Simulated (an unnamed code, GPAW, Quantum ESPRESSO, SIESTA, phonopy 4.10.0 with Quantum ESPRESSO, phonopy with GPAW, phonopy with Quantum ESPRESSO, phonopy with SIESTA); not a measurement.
**NaI (Fm-3m): bases and programs for finite displacements**

How far do programs and bases agree on the phonons of NaI (Fm-3m)?

Calculated with Quantum ESPRESSO 7.5; DFT PBE, plane waves, GBRV ultrasoft pseudopotentials (first level).

### Step 1. The structure

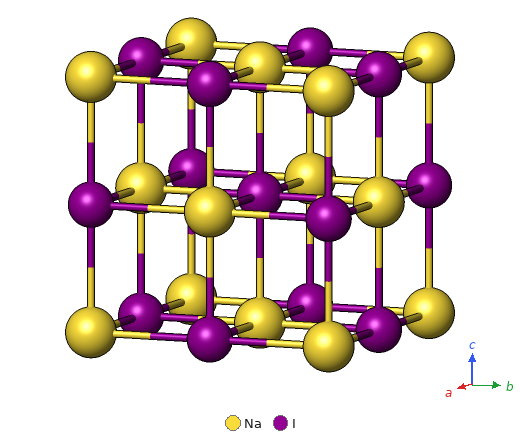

The starting structure, seen slightly off an axis (sodium yellow, iodine purple). This picture shows the conventional cell, with its axes. Some periodic images of atoms are drawn too.

### Step 2. A probe with smearing

A cheap run with smearing and empty bands tells whether the crystal has a gap, which sets the smearing width and the k meshes later on.

This step: DFT PBE, scalar-relativistic, plane waves, PAW; PAW set soft_1 (unnamed code).

input.yaml reads:

```yaml
crystal:
  lattice:
    - [-3.2364, 0.0, 3.2364]
    - [0.0, 3.2364, 3.2364]
    - [-3.2364, 3.2364, 0.0]
  atoms:
    - { symbol: Na, position: [0.0, 0.0, 0.0] }
    - { symbol: I, position: [0.5, 0.5, 0.5] }
kpoints:
  mp_grid: { grid: [6, 6, 6] }
hamiltonian:
  xc: pbe
  pseudopotentials: { kind: paw, paw: { folder: soft_1 } }
scf:
  occupations: { method: gaussian, width: 0.1 }
output:
  forces: true
  stress: true
  eigenvalues: true
```

Command:

```console
$ dft run input.yaml --threads 4 --pin off --max-ram 9216MiB --backend cpu --events-out ev --progress --plain --runs-dir out
```

Numbers of over 12 decimals in the logs are rounded to 6 here.

The program printed:

```text
Engine: dft, aarch64-unknown-linux-gnu
Pseudopotentials: kind: paw
Pseudopotential: Na, paw, valence charge 9, recommended cutoff 420 eV (normal), soft_1/Na.paw
Pseudopotential: I, paw, valence charge 17, recommended cutoff 420 eV (normal), soft_1/I.paw
Functional definition: PBE
  parameter kappa = 0.804
  parameter beta = 0.066725
  exchange = pbe_x(kappa = kappa, mu = beta*pi^2/3)
  correlation = pbe_c(beta = beta)
Crystal: 2 atoms, lattice volume = 67.798 Å³
Basis set: ecut = 420 eV, 1363 PW (Γ), exchange–correlation on 64×64×64 points (8 copies of the dense FFT grid, shifted against one another)
Bands: 17, of which v1, the nominal top of the filled ones, is band 13 counted from 1 (12 counted from 0)
Symmetry: 48 space group operations
Space group: Fm-3m (ITA 225), of the structure as read, at distance tolerance 4.1e-5 Å
k-points: 16 of 216
Non-local potential: Na, projectors of the file, l = 0: 3, l = 1: 2, l = 2: 1
[...]
E_aug_tail   = -0.002476  (compensation charges beyond the density's cutoff)
  E_ewald      = -2257.850118
  E_smearing   = -0.000000  (= −TS)
  E_closure    = 0.000000  (closes the sum)
  Σ components = -9001.989053   (vs F -9001.989053, Δ=0.00e0)
--- Forces (eV/Å), atoms counted from 1 ---
  atom   1  Na     0.00000000     0.00000000    -0.00000000
  atom   2  I     -0.00000000    -0.00000000    -0.00000000
  max |Σ_I F_I| component: 3.17e-29 eV/Å
--- Stress (GPa, compression-positive) ---
        0.420559       0.000000      -0.000000
        0.000000       0.420559       0.000000
       -0.000000      -0.000000       0.420559
  P = ⅓ Tr σ = 0.4206 GPa (4.206 kbar)
--- Band table (eV; the first three rows and the last of 16) ---
  k-point 0: bands = [... 9 lower, -7.9670, 3.0505, 3.0505, 3.0505, 6.6941, 11.0118, 11.0118, 11.0118]
  k-point 1: bands = [... 9 lower, -7.8934, 2.3185, 2.9755, 2.9755, 7.5052, 10.5187, 11.2012, 11.2012]
  k-point 2: bands = [... 9 lower, -7.7376, 1.2912, 2.8355, 2.8355, 8.1581, 10.7761, 10.7761, 11.0565]
  k-point 15: bands = [... 9 lower, -7.5714, 1.3837, 1.9477, 2.1647, 8.4144, 9.5658, 11.6333, 11.6923]
[key lines of the parts left out:]
SCF converged after 7 iterations
Free energy (F): -9001.989053 eV
Fermi energy:    4.873801 eV
```

Wall time 0.87 s (4 threads of Arm Neoverse V2, shared host); peak memory 0.3 GiB; 1.7 s of CPU time.

Numbers from this step:

| Quantity | Value |
| --- | --- |
| pressure | 0.4206 GPa |
| gap on the k-mesh | 3.644 eV |
| volume per atom | 33.90 Å³ |

A gap of 3.6 eV opens on this mesh, so the crystal is taken as an insulator; the start stands at 0.42 GPa.

### Step 3. Relaxing the cell, Quantum ESPRESSO PBE

A level has its own equilibrium cell, which is sought here; levels that aren't relaxed below take the first one's cell. Plane waves with GBRV ultrasoft potentials: the basis doesn't move with the atoms and converges with the cutoff.

This step: DFT PBE, plane waves, GBRV ultrasoft pseudopotentials (Quantum ESPRESSO 7.5).

relax.py reads:

```python
import os
import numpy as np
from ase.io import read, write
from ase.calculators.espresso import Espresso, EspressoProfile
from ase.constraints import FixSymmetry
from ase.optimize import BFGS
from ase.filters import FrechetCellFilter

def calculator(label):
    return Espresso(profile=EspressoProfile(command='mpirun -n 4 pw.x -nk 4', pseudo_dir=os.path.abspath('pseudo')), directory=label,
                    pseudopotentials={'Na': 'Na.upf', 'I': 'I.upf'}, kpts=(6, 6, 6),
                    input_data=dict(ecutwfc=61.0, ecutrho=366.0, occupations='smearing', smearing='gaussian', degauss=0.002, conv_thr=1e-10,
                                    mixing_beta=0.7, electron_maxstep=200, tprnfor=True, tstress=True))

atoms = read('POSCAR')
atoms.set_constraint(FixSymmetry(atoms, symprec=1e-3))
atoms.calc = calculator('relax')
opt = BFGS(FrechetCellFilter(atoms), trajectory='relax.traj')
if not opt.run(fmax=0.002, steps=80):
    raise RuntimeError('relaxation not converged')
print('cell', atoms.cell.cellpar().round(4), 'volume per atom', round(atoms.get_volume() / len(atoms), 4))
```

POSCAR reads:

```
Na I 
 1.0000000000000000
    -3.2364000000000002    0.0000000000000000    3.2364000000000002
     0.0000000000000000    3.2364000000000002    3.2364000000000002
    -3.2364000000000002    3.2364000000000002    0.0000000000000000
 Na  I  
   1   1
Direct
 -0.0000000000000000  0.0000000000000000 -0.0000000000000000
  0.5000000000000000  0.5000000000000000  0.4999999999999999
```

Command:

```console
$ python relax.py
```

The program printed:

```text
[clock times left out]
Step          Energy          fmax
BFGS:    0    -2193.027489        0.098665
BFGS:    1    -2193.027894        0.091139
BFGS:    2    -2193.030364        0.003456
BFGS:    3    -2193.030373        0.000128
cell [ 4.621  4.621  4.621 60.    60.    60.   ] volume per atom 34.8868
```

Step by step:

```
step  energy less that of the first step (eV)  volume (Å³)
   1                                   0.0000        67.80
   2                                  -0.0004        67.94
   3                                  -0.0029        69.70
   4                                  -0.0029        69.77
```

```
conventional cell, symmetrised  before  after  change
                         a (Å)   6.473  6.535  +1.0 %
                         b (Å)   6.473  6.535  +1.0 %
                         c (Å)   6.473  6.535  +1.0 %
              volume (Å³/atom)   33.90  34.89  +2.9 %
```

The relaxed structure:

```
CELL_PARAMETERS angstrom
-3.26754 0.00000 3.26754
0.00000 3.26754 3.26754
-3.26754 3.26754 0.00000
ATOMIC_POSITIONS crystal
Na 0.00000 0.00000 0.00000
I 0.50000 0.50000 0.50000
```

Numbers from this step:

```yaml
volume_per_atom: 34.89 Å³
```

The cutoff is raised for this step, since the stress converges more slowly than the forces and a low one would shrink the cell.

### Step 4. Forces on displaced supercells, Quantum ESPRESSO PBE (own cell)

Moving one atom of a 2×2×2 supercell by 0.02 Å and reading all forces gives a row of force constants; symmetry keeps the number of cells small.

forces.py reads:

```python
import os
import numpy as np
from ase.io import read, write
from ase.calculators.espresso import Espresso, EspressoProfile
from glob import glob

def calculator(label):
    return Espresso(profile=EspressoProfile(command='mpirun -n 4 pw.x -nk 4', pseudo_dir=os.path.abspath('pseudo')), directory=label,
                    pseudopotentials={'Na': 'Na.upf', 'I': 'I.upf'}, kpts=(3, 3, 3),
                    input_data=dict(ecutwfc=45.0, ecutrho=270.0, occupations='smearing', smearing='gaussian', degauss=0.002, conv_thr=1e-10,
                                    mixing_beta=0.7, electron_maxstep=200, tprnfor=True, tstress=False))

forces = []
for name in sorted(glob('POSCAR-*')):
    atoms = read(name, format='vasp')
    atoms.calc = calculator(name.replace('POSCAR', 'disp'))
    forces.append(atoms.get_forces())
    print(name, 'energy', round(atoms.get_potential_energy(), 6), 'eV  largest force', round(float(abs(forces[-1]).max()), 5), 'eV/A', flush=True)
np.save('forces.npy', np.array(forces))
```

POSCAR reads:

```
Na I 
 1.0000000000000000
    -3.2675375000000000    0.0000000000000000    3.2675374999999995
     0.0000000000000000    3.2675374999999969    3.2675374999999973
    -3.2675375000000000    3.2675374999999982    0.0000000000000000
 Na  I  
   1   1
Direct
 -0.0000000000000000  0.0000000000000000  0.0000000000000000
  0.5000000000000000  0.5000000000000000  0.5000000000000000
```

displace.py reads:

```python
import phonopy
from phonopy.interface.calculator import read_crystal_structure, write_supercells_with_displacements

cell, info = read_crystal_structure('POSCAR', interface_mode='vasp')
ph = phonopy.Phonopy(cell, supercell_matrix=[2, 2, 2], primitive_matrix='P')
ph.generate_displacements(distance=0.02)
write_supercells_with_displacements('vasp', ph.supercell, ph.supercells_with_displacements)
ph.save('phonopy_disp.yaml')
print(len(ph.supercells_with_displacements), 'displaced supercells of', len(ph.supercell), 'atoms')
```

Command:

```console
$ python displace.py
$ python forces.py
```

The program printed:

```text
POSCAR-001 energy -17544.228185 eV  largest force 0.01558 eV/A
POSCAR-002 energy -17544.228106 eV  largest force 0.02118 eV/A
```

The largest force components lie between 0.016 and 0.021 eV/Å. The forces are taken at 45 Ry, well under the cutoff of the relaxation, so they carry a larger basis error.

### Step 5. Force constants by phonopy, Quantum ESPRESSO PBE (own cell)

Forces over shifts give the constants, symmetry fills in the rest, and the drift of the forces is removed so that the acoustic modes vanish at Γ. Only wavevectors that fit the supercell are exact.

phonons.py reads:

```python
import numpy as np
import phonopy

ph = phonopy.load('phonopy_disp.yaml', produce_fc=False, is_nac=False)
f = np.load('forces.npy')
ph.forces = f - f.mean(axis=1, keepdims=True)
ph.produce_force_constants()
ph.symmetrize_force_constants()
ph.run_mesh([2, 2, 2], is_gamma_center=True)
for q, w, x in zip(ph.mesh.qpoints, ph.mesh.weights, ph.mesh.frequencies):
    print('q', np.round(q, 4), 'weight', w, 'THz', np.round(x, 3))
ph.run_mesh([15, 15, 15], is_gamma_center=True)
ph.run_thermal_properties(temperatures=[100, 300], cutoff_frequency=0.05)
for t, F, S, C in zip(*ph.thermal_properties.thermal_properties):
    print(f'T {t:.0f} K  F {F:.3f} kJ/mol  S {S:.3f} J/K/mol  Cv {C:.3f} J/K/mol')
```

Command:

```console
$ python phonons.py
```

The program printed:

```text
q [0. 0. 0.] weight 1 THz [-0.   0.   0.   3.1  3.1  3.1]
q [-0.5  0.   0. ] weight 4 THz [1.384 1.384 2.228 3.077 3.077 4.913]
q [-0.5 -0.5  0. ] weight 3 THz [1.153 1.153 1.792 3.213 3.213 3.386]
T 100 K  F 0.653 kJ/mol  S 50.049 J/K/mol  Cv 43.723 J/K/mol
T 300 K  F -15.391 kJ/mol  S 101.955 J/K/mol  Cv 49.115 J/K/mol
```

Numbers from this step:

| Item | Value |
| --- | --- |
| share of modes beyond 3i cm⁻¹ on the dense interpolated mesh | 0 |
| mean frequency | 82.5 cm⁻¹ |
| Debye temperature (second moment) | 167 K |
| logarithmic mean frequency | 74 cm⁻¹ |
| lowest frequency on the path | 0 cm⁻¹ |
| highest optical zone-centre mode (no LO-TO term) | 103.4 cm⁻¹ |
| lowest optical zone-centre mode | 103.4 cm⁻¹ |
| lowest mode on the q mesh (acoustic ones at the zone centre apart) | 38.46 cm⁻¹ |
| zero-point energy per atom | 15.35 meV |
| heat capacity at 300 K | 24.56 J/(mol atoms K) |
| vibrational entropy at 300 K | 51.00 J/(mol atoms K) |

No LO-TO term; unit eigenvectors of the mass-weighted matrix. The modes at Γ (shares of kinetic energy by element, %):

```
mode  frequency (cm⁻¹)  symmetry  Na %  I %
   1               0.0       T1u    15   85
   2               0.0       T1u    15   85
   3               0.0       T1u    15   85
   4             103.4       T1u    85   15
   5             103.4       T1u    85   15
   6             103.4       T1u    85   15
```

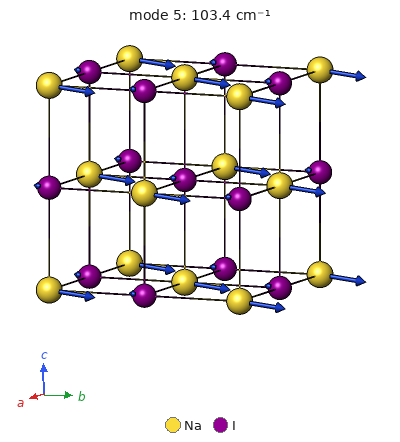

Displacement patterns of mode 5 at Γ; arrows are exaggerated. Some periodic images of atoms are drawn too.

Frequencies (cm⁻¹) at each irreducible wavevector; negative means imaginary. Frequencies by wavevector:

```
q (fractions)  star  mode 1  mode 2  mode 3  mode 4  mode 5  mode 6
        0 0 0     1       0       0       0   103.4   103.4   103.4
     -0.5 0 0     4   46.17   46.17   74.32   102.6   102.6   163.9
  -0.5 -0.5 0     3   38.46   38.46   59.77   107.2   107.2     113
```

Phonopy, no LO-TO term. The phonon branches at the labelled points (cm⁻¹):

```
    point  branch 1  branch 2  branch 3  branch 4  branch 5  branch 6
        Γ         0         0         0       103       103       103
        X        38        38        60       107       107       113
        U        43        57        57       101       119       124
jump to K        43        57        57       101       119       124
        Γ         0         0         0       103       103       103
        L        46        46        74       103       103       164
        W        53        53        56       109       118       118
        X        38        38        60       107       107       113
```

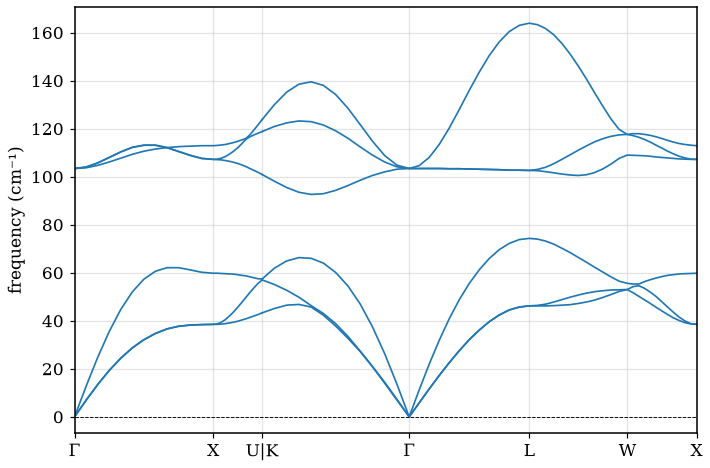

Phonon branches along the path.

The phonon density of states has structure finer than the step of the table below, so its rows give means over 10 cm⁻¹, whole bins alone (the curve runs from -10 to 178 cm⁻¹). Peaks (cm⁻¹: height): I 45.6: 0.129, 61.0: 0.0781; Na 101.3: 0.0958.

Phonopy on the run's constants, 15x15x15 mesh, Gaussian sigma 2.0 cm-1. The phonon density of states by wavenumber; means over each step; values in 1/cm⁻¹/cell:

```
wavenumber (cm⁻¹)        I       Na
                0   8.1e-5   1.6e-5
               10  0.00117   2.0e-4
               20  0.00589   8.6e-4
               30   0.0188  0.00214
               40   0.0751  0.00642
               50   0.0900  0.00469
               60   0.0623  0.00427
               70   0.0264  0.00104
               80   4.3e-4   7.2e-6
               90   2.5e-4  0.00733
              100  0.00539   0.0759
              110  0.00809   0.0753
              120  0.00449   0.0492
              130   8.8e-4   0.0267
              140   4.0e-4   0.0257
              150   1.3e-4   0.0144
              160   1.9e-5  0.00583
              170        0   1.2e-4
```

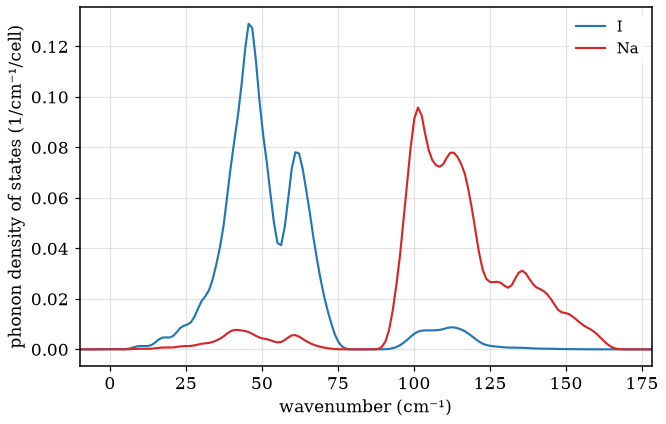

Phonon density of states, plotted against wavenumber.

Harmonic thermodynamic functions per atom, summed by phonopy over a mesh off the zone centre; melting is ignored. Thermodynamic functions:

```
T (K)  F_vib (meV/atom)  S (J/mol-atom/K)  C_V (J/mol-atom/K)
    0             15.35                 0                   0
   50             13.11             11.69               15.91
  100              3.37             25.04               21.86
  200            -31.74             41.12                24.1
  300             -79.8                51               24.56
  400            -136.5             58.09               24.73
  500            -199.7             63.62                24.8
  600              -268             68.14               24.85
  700            -340.7             71.97               24.87
  800              -417              75.3               24.89
  900            -496.6             78.23                24.9
 1000            -579.1             80.85               24.91
```

The lowest mode on the 2×2×2 mesh, acoustic ones at Γ apart, lies at 38 cm⁻¹.

### Step 6. Relaxing the cell, GPAW PBE

A level has its own equilibrium cell, which is sought here; levels that aren't relaxed below take the first one's cell. Plane waves don't move with the atoms and converge with the cutoff; the PAW setups add fixed atomic parts.

This step: DFT PBE, scalar-relativistic, plane waves, GPAW PAW setups (GPAW 26.7.0).

relax.py reads:

```python
import os
import numpy as np
from ase.io import read, write
from gpaw import GPAW, PW, FermiDirac
from ase.constraints import FixSymmetry
from ase.optimize import BFGS
from ase.filters import FrechetCellFilter

def calculator(label):
    return GPAW(mode=PW(850), xc='PBE', kpts={'size': (6, 6, 6), 'gamma': True}, occupations=FermiDirac(0.01),
                convergence={'forces': 1e-4, 'density': 1e-7}, maxiter=200, txt=label + '.txt')

atoms = read('POSCAR')
atoms.set_constraint(FixSymmetry(atoms, symprec=1e-3))
atoms.calc = calculator('relax')
opt = BFGS(FrechetCellFilter(atoms), trajectory='relax.traj')
if not opt.run(fmax=0.002, steps=80):
    raise RuntimeError('relaxation not converged')
print('cell', atoms.cell.cellpar().round(4), 'volume per atom', round(atoms.get_volume() / len(atoms), 4))
```

POSCAR is that of step 4.

Command:

```console
$ mpirun -n 4 gpaw python relax.py
```

The program printed:

```text
[clock times left out]
Step          Energy          fmax
BFGS:    0       -5.390033        0.004371
BFGS:    1       -5.390034        0.004069
BFGS:    2       -5.390039        0.000041
cell [ 4.6189  4.6189  4.6189 60.     60.     60.    ] volume per atom 34.8396
cell [ 4.6189  4.6189  4.6189 60.     60.     60.    ] volume per atom 34.8396
cell [ 4.6189  4.6189  4.6189 60.     60.     60.    ] volume per atom 34.8396
cell [ 4.6189  4.6189  4.6189 60.     60.     60.    ] volume per atom 34.8396
```

Little changed from the start: no atom moved by 0.005 Å and no cell edge by 0.1 %.

Numbers from this step:

| Quantity | Value |
| --- | --- |
| volume per atom | 34.84 Å³ |

Its volume is 0.1 % below that of the first level. The cutoff is raised for this step, since the stress converges more slowly than the forces and a low one would shrink the cell.

### Step 7. Forces on displaced supercells, GPAW PBE (own cell)

forces.py reads:

```python
import os
import numpy as np
from ase.io import read, write
from gpaw import GPAW, PW, FermiDirac
from glob import glob
from ase.parallel import parprint, world

def calculator(label):
    return GPAW(mode=PW(650), xc='PBE', kpts={'size': (3, 3, 3), 'gamma': True}, occupations=FermiDirac(0.01),
                convergence={'forces': 1e-4, 'density': 1e-7}, maxiter=200, txt=label + '.txt')

forces = []
for name in sorted(glob('POSCAR-*')):
    atoms = read(name, format='vasp')
    atoms.calc = calculator(name.replace('POSCAR', 'disp'))
    forces.append(atoms.get_forces())
    parprint(name, 'energy', round(atoms.get_potential_energy(), 6), 'eV  largest force', round(float(abs(forces[-1]).max()), 5), 'eV/A', flush=True)
if world.rank == 0:
    np.save('forces.npy', np.array(forces))
```

POSCAR reads:

```
Na I 
 1.0000000000000000
    -3.2660629000000010    0.0000000000000000    3.2660629000000010
     0.0000000000000000    3.2660629000000010    3.2660629000000005
    -3.2660629000000010    3.2660629000000005    0.0000000000000000
 Na  I  
   1   1
Direct
 -0.0000000000000000  0.0000000000000000 -0.0000000000000000
  0.5000000000000000  0.4999999999999999  0.5000000000000000
```

displace.py is that of step 4.

Command:

```console
$ python displace.py
$ mpirun -n 4 gpaw python forces.py
```

The program printed:

```text
POSCAR-001 energy -43.117891 eV  largest force 0.01518 eV/A
POSCAR-002 energy -43.117811 eV  largest force 0.02083 eV/A
```

Numbers from this step:

* net force left over, by displaced cell: 1.00e-5, 0 eV/Å

The largest force components lie between 0.015 and 0.021 eV/Å. The forces are taken at 650 eV, well under the cutoff of the relaxation, so they carry a larger basis error.

[end of part 1 of 3]

[Host names and launcher messages were left out of these logs when they were recorded.]

[Logs are printed without paths, hosts, clocks, repeated set-up lines and the standing remarks that a program may print on its own settings, such as how far it seeks lower states.]

[Hosts, paths, dates, database ids (printed as entryN), source tags and the programs' standing remarks are cut or masked in the printed files.]
